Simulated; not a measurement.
# Electron–phonon scattering in ZrB2 (P6/mmm)

Wanted: the electron–phonon coupling λ, α²F(ω) and the phonon-limited resistivity of ZrB2 (P6/mmm), on meshes from cheap to dear.

Program: an electronic-structure code. Level of theory: DFT PBE, scalar-relativistic, plane waves, PAW; PAW set soft_1. Results are calculated unless marked as measured.

### 1. The structure

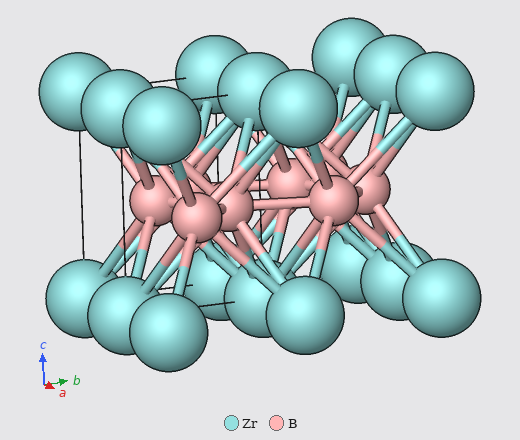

The cell as given, slightly off an axis (zirconium light teal, boron pink). 2×2×1 cells are drawn. Some periodic images of atoms are drawn too.

### 2. Relaxation

Lattice constant and positions set the bands and the force constants, so the cell is relaxed first.

Contents of input.yaml:

```yaml
crystal:
  lattice:
    - [3.17, 0.0, 0.0]
    - [-1.585, 2.74530053, 0.0]
    - [0.0, 0.0, 3.533]
  atoms:
    - { symbol: Zr, position: [0.0, 0.0, 0.0] }
    - { symbol: B, position: [0.3333333333, 0.6666666667, 0.5] }
    - { symbol: B, position: [0.6666666667, 0.3333333333, 0.5] }
kpoints:
  mp_grid: { grid: [12, 12, 8] }
hamiltonian:
  xc: pbe
  pseudopotentials: { kind: paw, paw: { folder: soft_1 } }
scf:
  occupations: { method: gaussian, width: 0.1 }
output:
  forces: true
  stress: true
  eigenvalues: true
relax:
  adjacent_minimum: "off"
  f_tol: 0.005
  max_steps: 80
  cell: { stress_tol: 0.05 }
```

Launch:

```bash
> dft run input.yaml --threads 16 --pin off --max-ram 92160MiB --backend cuda --events-out ev --progress --plain --runs-dir out --max-vram 78GiB
```

Numbers of over 12 decimals in the logs are rounded to 6 here.

The program printed:

```text
Engine: dft, aarch64-unknown-linux-gnu
Pseudopotentials: kind: paw
Pseudopotential: Zr, paw, valence charge 12, recommended cutoff 420 eV (normal), soft_1/Zr.paw
Pseudopotential: B, paw, valence charge 3, recommended cutoff 420 eV (normal), soft_1/B.paw
Functional definition: PBE
  parameter kappa = 0.804
  parameter beta = 0.066725
  exchange = pbe_x(kappa = kappa, mu = beta*pi^2/3)
  correlation = pbe_c(beta = beta)
[...]
Crystal: 3 atoms, lattice volume = 30.746 Å³
Basis set: ecut = 420 eV, 575 PW (Γ), exchange–correlation on 48×48×48 points (8 copies of the dense FFT grid, shifted against one another)
Bands: 13, of which v1, the nominal top of the filled ones, is band 9 counted from 1 (8 counted from 0)
Symmetry: 24 space group operations
Space group: P6/mmm (ITA 191), of the structure as read, at distance tolerance 3.1e-5 Å
k-points: 95 of 1152
Non-local potential: Zr, projectors of the file, l = 0: 3, l = 1: 2, l = 2: 2, l = 3: 1
Non-local potential: B, projectors of the file, l = 0: 2, l = 1: 2, l = 2: 1
PAW form: soft (Blöchl's): semilocal exchange-correlation on the pseudo side does not see the compensation charge
PAW one-centre angular grid: Zr, 590 points (default); XC on 64 Gauss nodes
PAW one-centre angular grid: B, 110 points (default); XC on 64 Gauss nodes
Initial density: superposition of atomic densities (chi_scale 0.1, normalization cell, long waves kept (reshape's long-wave potential 0.00 eV rms))
Initial wavefunctions: pseudopotential atomic-orbital guess
[...]
Functional: x = pbe(κ = 0.804, μ = 0.219515), c = pbe(β = 0.066725)
SCF iter   1: F=—  HF=-4499.315523 eV  |F-HF|=—  |Δ(HF+E_count)|=         —  Δρ=5.69e-2  dr2=1.86e0  ethr=3.10e-3  ⟨swp⟩=5.0  Hψ=6099  notcnv=0
preconditioner: auto → none  [insulator: Δε(μ)=0.306 eV  Ē_g=17.015 eV  σ=0.100 eV  W_gap=0.66  n_scr=8 (ndim 8)  ℏωp=26.8 eV  f_vac=0.000  D(μ)=0.24/eV (n_scr^D=0)  ε∞_Penn≈3.5]
SCF iter   2: F=—  HF=-4498.851691 eV  |F-HF|=—  |Δ(HF+E_count)|=   4.64e-1  Δρ=2.65e-2  dr2=3.82e-1  ethr=3.10e-3  ⟨swp⟩=2.9  Hψ=3148  notcnv=0
[...]
SCF iter   7: F=-4498.750743 eV  HF=-4498.750743 eV  |F-HF|=1.17e-9  |Δ(HF+E_count)|=   1.84e-8  Δρ=4.04e-6  dr2=3.29e-9  ethr=5.56e-10  ⟨swp⟩=5.0  Hψ=6794  notcnv=0
SCF 1 converged in 7 iterations: F = -4498.750743 eV  dr2 = 3.29e-9
  greatest PAW one-centre occupation: 0.997 electrons in one spin orbital (limit 2), on the Zr atom at site 0 (counted from 0), in its partial waves of l = 0
relax step   1: F+E_penalty+E_count = -4498.75074262 eV  Δ(F+E_penalty+E_count) = +0.000e0 eV  max|allowed force component| = 2.467e-17 eV/Å  Δτ_max = 0.0000 Å  P = +0.760 GPa  Ω = 30.746 Å³  (7 SCF iters, dr2 threshold 1.00e-7 eV, accepted)
[...]
Crystal: 3 atoms, lattice volume = 30.937 Å³
[...]
iter 1 solved again at ethr=8.75e-7 eV; its pass at ethr=3.10e-3 eV (dr2=1.57e-4 eV) is discarded
SCF iter   1: F=—  HF=-4498.750744 eV  |F-HF|=—  |Δ(HF+E_count)|=         —  Δρ=6.68e-4  dr2=2.00e-4  ethr=8.75e-7  ⟨swp⟩=2.1  Hψ=8270  notcnv=0
preconditioner: auto → none  [insulator: Δε(μ)=0.156 eV  Ē_g=8.797 eV  σ=0.100 eV  W_gap=0.55  n_scr=8 (ndim 8)  ℏωp=21.1 eV  f_vac=0.000  D(μ)=0.15/eV (n_scr^D=0)  ε∞_Penn≈6.8]
SCF iter   2: F=—  HF=-4498.750705 eV  |F-HF|=—  |Δ(HF+E_count)|=   3.98e-5  Δρ=2.36e-4  dr2=1.35e-5  ethr=8.75e-7  ⟨swp⟩=2.6  Hψ=1889  notcnv=0
[...]
SCF iter   6: F=-4498.750702 eV  HF=-4498.750702 eV  |F-HF|=9.09e-13  |Δ(HF+E_count)|=  1.82e-11  Δρ=7.86e-8  dr2=7.98e-13  ethr=1.00e-12  ⟨swp⟩=1.2  Hψ=4573  notcnv=0
SCF 2 converged in 6 iterations: F = -4498.750702 eV  dr2 = 7.98e-13
relax step   2: F+E_penalty+E_count = -4498.75070205 eV  Δ(F+E_penalty+E_count) = +4.057e-5 eV  max|allowed force component| = 1.234e-17 eV/Å  Δτ_max = 0.0000 Å  P = -0.625 GPa  Ω = 30.937 Å³  energy of the carried Pulay correction = -1.185e-4 eV  (6 SCF iters, dr2 threshold 3.00e-7 eV, accepted)
[...]
Crystal: 3 atoms, lattice volume = 30.849 Å³
[...]
iter 1 solved again at ethr=1.75e-7 eV; its pass at ethr=3.10e-3 eV (dr2=3.16e-5 eV) is discarded
[...]
SCF iter   6: F=-4498.751167 eV  HF=-4498.751167 eV  |F-HF|=0.00e0  |Δ(HF+E_count)|=  1.82e-12  Δρ=4.79e-8  dr2=3.18e-13  ethr=1.00e-12  ⟨swp⟩=1.1  Hψ=3841  notcnv=0
SCF 3 converged in 6 iterations: F = -4498.751167 eV  dr2 = 3.18e-13
relax step   3: F+E_penalty+E_count = -4498.75116710 eV  Δ(F+E_penalty+E_count) = -4.650e-4 eV  max|allowed force component| = 1.789e-16 eV/Å  Δτ_max = 0.0000 Å  P = +0.000 GPa  Ω = 30.849 Å³  energy of the carried Pulay correction = -6.425e-5 eV  (6 SCF iters, dr2 threshold 3.00e-7 eV, accepted)
[...]
iter 1 solved again at ethr=9.42e-8 eV; its pass at ethr=3.10e-3 eV (dr2=1.70e-5 eV) is discarded
SCF iter   1: F=—  HF=-4498.751216 eV  |F-HF|=—  |Δ(HF+E_count)|=         —  Δρ=8.37e-6  dr2=2.34e-9  ethr=9.42e-8  ⟨swp⟩=3.1  Hψ=9684  notcnv=0
eigensolver tolerance schedule: the retry pair's looser diagonalisation over-reported the residual by 7240.61 of it (diagonalisation noise at 0.28 of the residual, at the tolerance the schedule requests for it); recorded, not acted on — ethr = c·dr2/N_el stays at c = 1.0e-1
[...]
SCF iter   2: F=—  HF=-4498.751236 eV  |F-HF|=—  |Δ(HF+E_count)|=   2.08e-5  Δρ=4.41e-6  dr2=6.32e-10  ethr=1.30e-11  ⟨swp⟩=2.9  Hψ=2396  notcnv=0
iter 3 did not close the SCF: its close was put off for the readings that it lacked (scf_convergence_deferred on its scf_iter line)
SCF iter   3: F=-4498.751236 eV  HF=-4498.751236 eV  |F-HF|=1.82e-12  |Δ(HF+E_count)|=   3.99e-9  Δρ=4.31e-7  dr2=1.77e-11  ethr=3.51e-12  ⟨swp⟩=2.0  Hψ=1733  notcnv=0
iter 4 did not close the SCF: its close was put off for the readings that it lacked (scf_convergence_deferred on its scf_iter line)
SCF iter   4: F=-4498.751236 eV  HF=-4498.751236 eV  |F-HF|=9.09e-13  |Δ(HF+E_count)|=  4.55e-12  Δρ=1.77e-7  dr2=1.28e-12  ethr=1.00e-12  ⟨swp⟩=1.0  Hψ=1235  notcnv=0
[...]
iter 6 did not close the SCF: its close was put off for the readings that it lacked (scf_convergence_deferred on its scf_iter line)
SCF iter   6: F=-4498.751236 eV  HF=-4498.751236 eV  |F-HF|=9.09e-13  |Δ(HF+E_count)|=  9.09e-13  Δρ=5.84e-9  dr2=1.18e-15  ethr=1.00e-12  ⟨swp⟩=1.0  Hψ=1235  notcnv=0
SCF iter   7: F=-4498.751236 eV  HF=-4498.751236 eV  |F-HF|=0.00e0  |Δ(HF+E_count)|=    0.00e0  Δρ=8.94e-10  dr2=6.19e-17  ethr=1.00e-12  ⟨swp⟩=2.1  Hψ=3691  notcnv=0
SCF 4 converged in 7 iterations: F = -4498.751236 eV  dr2 = 6.19e-17
relax step   4: F+E_penalty+E_count = -4498.75123650 eV  Δ(F+E_penalty+E_count) = -6.939e-5 eV  max|allowed force component| = 1.295e-16 eV/Å  Δτ_max = 0.0000 Å  P = +0.003 GPa  Ω = 30.849 Å³  stress off target by 8.84e-3 GPa  SCF on the basis re-selected at this cell (its energy is not comparable with the rows above)  (7 SCF iters)
basis re-selected at this cell: Δ(F+E_penalty+E_count) = -6.939e-5 eV, ΔP = +0.003 GPa vs the last step (what re-selecting the basis moved, of the pressure what is left beyond the Pulay correction that the steps carried, after the strain that the cell walked since its last selection, with what the two solves' SCF thresholds leave and, on support functions, any second-order correction that the steps lacked; it is no m [...]
SCF converged after 7 iterations
Free energy (F): -4498.751236 eV
Harris-Foulkes:  -4498.751236 eV  (|F-HF|=0.00e0)
Internal energy: -4498.750520 eV  (E = F + TS)
E sigma→0 (E₀):  -4498.750878 eV
Entropy (-TS):   -0.000717 eV (-0.239 meV/atom)
Fermi energy:    15.623565 eV
--- Per-component energies (eV) ---
  E_band       = -26.928136
  E_kinetic    = 418.155537
  E_local      = -529.602408  (includes V_loc(G=0)·N_el)
  E_nonlocal   = 89.292035
  E_hartree    = 179.137745
  E_xc         = -222.868216
  E_vxc        = -263.509649  (∫ρ·V_xc dr)
  E_paw        = -3120.182214  (= ΣΔE_a)
  E_vpaw       = -99.539130  (= ΣTr[D̂ρ^β])
  E_aug_tail   = -0.000011  (compensation charges beyond the density's cutoff)
  E_ewald      = -1312.682988
  E_smearing   = -0.000717  (= −TS)
  E_closure    = 0.000000  (closes the sum)
  Σ components = -4498.751236   (vs F -4498.751236, Δ=0.00e0)
--- Forces (eV/Å), atoms counted from 1 ---
  atom   1  Zr     0.00000000     0.00000000    -0.00000000
  atom   2  B     -0.00000000     0.00000000    -0.00000000
  atom   3  B      0.00000000    -0.00000000     0.00000000
  max |Σ_I F_I| component: 9.25e-17 eV/Å
--- Stress (GPa, compression-positive) ---
        0.008842      -0.000000      -0.000000
       -0.000000       0.008842      -0.000000
       -0.000000      -0.000000      -0.007516
  P = ⅓ Tr σ = 0.0034 GPa (0.034 kbar)
--- Band table (eV; the first three rows and the last of 95) ---
  k-point 0: bands = [... 5 lower, 13.1033, 13.1033, 13.1176, 13.3296, 19.0872, 19.0872, 19.8298, 19.8298]
  k-point 1: bands = [... 5 lower, 11.8781, 13.2486, 13.2486, 14.4981, 18.1393, 18.1393, 19.3735, 19.3735]
  k-point 2: bands = [... 5 lower, 10.5072, 13.6714, 13.6714, 15.7526, 17.0233, 17.0233, 18.3058, 18.3058]
  k-point 94: bands = [... 5 lower, 6.9786, 10.7698, 13.0354, 13.0354, 19.7423, 21.6741, 21.6741, 22.2221]
--- Relaxed structure (3 steps of the walk, 3 accepted, 1 SCFs on fresh bases) ---
  F+E_penalty+E_count = -4498.75123650 eV   max|allowed force component| = 1.295e-16 eV/Å   (the final SCF, on the basis selected at the relaxed cell)
  cell:  # Å, volume = 30.8495 Å³
    - [3.169837, 0.0, 0.0]
    - [-1.584918, 2.745159, 0.0]
    - [0.0, 0.0, 3.545219]
  atoms:
    - { symbol: Zr, position: [0, 0, 0.0] }
    - { symbol: B, position: [0.333333, 0.666667, 0.500000] }
    - { symbol: B, position: [0.666667, 0.333333, 0.500000] }
```

Run time: 2.7 s. Hardware: 1 × NVIDIA GB200 with 16 threads of Arm Neoverse V2, shared host; peak memory 1 GiB.

The steps of the relaxation:

```tsv
step	energy less that of the first step (eV)	largest force component (eV/Å)	pressure (GPa)	volume (Å³)
1	0.0000	0.0000	0.76	30.75
2	0.0000	0.0000	-0.63	30.94
3	-0.0004	0.0000	0.00	30.85
4*	-0.0005	0.0000	0.00	30.85
```

Relaxation steps marked * repeat the geometry before them on a plane-wave basis chosen anew for their cell, so energy and pressure can jump there.

The run keeps the 24 symmetry operations that it works with, so distortions that break them were not tested.

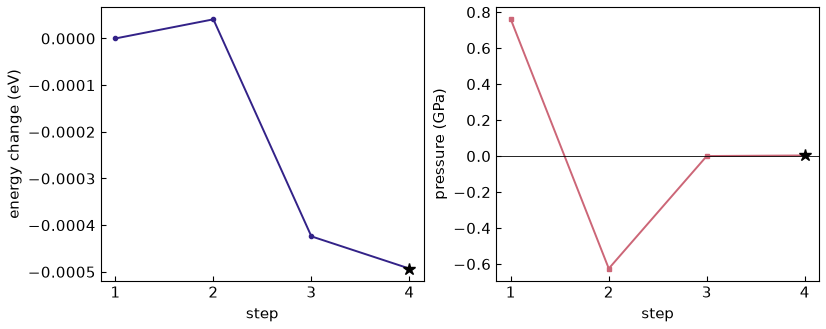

Energy and pressure along the relaxation. Stars mark steps on a basis chosen anew.

```tsv
conventional cell, symmetrised	before	after	change
a (Å)	3.170	3.170	-0.0 %
b (Å)	3.170	3.170	-0.0 %
c (Å)	3.533	3.545	+0.3 %
volume (Å³/atom)	10.25	10.28	+0.3 %
```

The relaxed structure:

```xyz
3
Lattice="3.1698 0.0000 0.0000 -1.5849 2.7452 0.0000 0.0000 0.0000 3.5452" Properties=species:S:1:pos:R:3 pbc="T T T"
Zr    0.0000    0.0000    0.0000
B     0.0000    1.8301    1.7726
B     1.5849    0.9151    1.7726
```

This step gave:

```yaml
pressure: 0.003389 GPa
volume_per_atom: 10.28 Å³/atom
metallic_on_mesh: yes
gap_on_the_k_mesh: 0 eV
```

The largest force is now zero by symmetry and the largest stress component 0.0088 GPa.

### 3. Relaxing tightly for phonons

No force is left; the cell is relaxed once more with another smearing and tight thresholds.

input.yaml, the sections that differ from step 2:

```yaml
crystal:
  lattice:
    - [3.1698365447, 0.0, 0.0]
    - [-1.5849182723, 2.7451589735, 0.0]
    - [0.0, 0.0, 3.545219237]
  atoms:
    - { symbol: Zr, position: [0.0, 0.0, 0.0] }
    - { symbol: B, position: [0.3333333333, 0.6666666667, 0.5] }
    - { symbol: B, position: [0.6666666667, 0.3333333333, 0.5] }
kpoints:
  mp_grid: { grid: [9, 9, 8] }
scf:
  occupations: { method: methfessel_paxton, width: 0.2 }
relax:
  adjacent_minimum: "off"
  f_tol: 0.001
  max_steps: 60
  cell: { stress_tol: 0.01 }
# hamiltonian, output: as in step 2
```

The program printed:

```text
[the first part of the log is left out]
  E_vxc        = -263.494741  (∫ρ·V_xc dr)
  E_paw        = -3120.186476  (= ΣΔE_a)
  E_vpaw       = -99.544812  (= ΣTr[D̂ρ^β])
  E_aug_tail   = -0.000011  (compensation charges beyond the density's cutoff)
  E_ewald      = -1312.575111
  E_smearing   = -0.001666  (= −TS)
  E_closure    = -0.000000  (closes the sum)
  Σ components = -4498.735751   (vs F -4498.735751, Δ=0.00e0)
[...]
--- Stress (GPa, compression-positive) ---
        0.003394       0.000000      -0.000000
        0.000000       0.003394      -0.000000
       -0.000000      -0.000000      -0.000578
  P = ⅓ Tr σ = 0.0021 GPa (0.021 kbar)
--- Band table (eV; the first three rows and the last of 60) ---
[...]
--- Relaxed structure (4 steps of the walk, 4 accepted, 1 SCFs on fresh bases) ---
[...]
cell:  # Å, volume = 30.8580 Å³
    - [3.171548, -2.8883110326533395e-11, 0]
    - [-1.585774, 2.746641, 0]
    - [0, 0, 3.542379]
  atoms:
    - { symbol: Zr, position: [0, 0, 0] }
    - { symbol: B, position: [0.333333, 0.666667, 0.5] }
    - { symbol: B, position: [0.666667, 0.333333, 0.5] }
```

Run time: 2.8 s. Hardware: 1 × NVIDIA GB200 with 16 threads; peak memory 1 GiB.

Little changed from the start: no atom moved by 0.005 Å and no cell edge by 0.1 %.

Numbers from this step:

| Item | Value |
| --- | --- |
| pressure | 0.002070 GPa |
| volume per atom | 10.29 Å³/atom |

The largest force is now zero by symmetry and the largest stress component 0.0034 GPa, small enough for phonons.

(Continued in part 2 of 3.)

[Logs are printed without paths, hosts, clocks, repeated set-up lines and the standing remarks that a program may print on its own settings, such as how far it seeks lower states.]

[Hosts, paths, dates, database ids (printed as entryN), source tags and the programs' standing remarks are cut or masked in the printed files.]
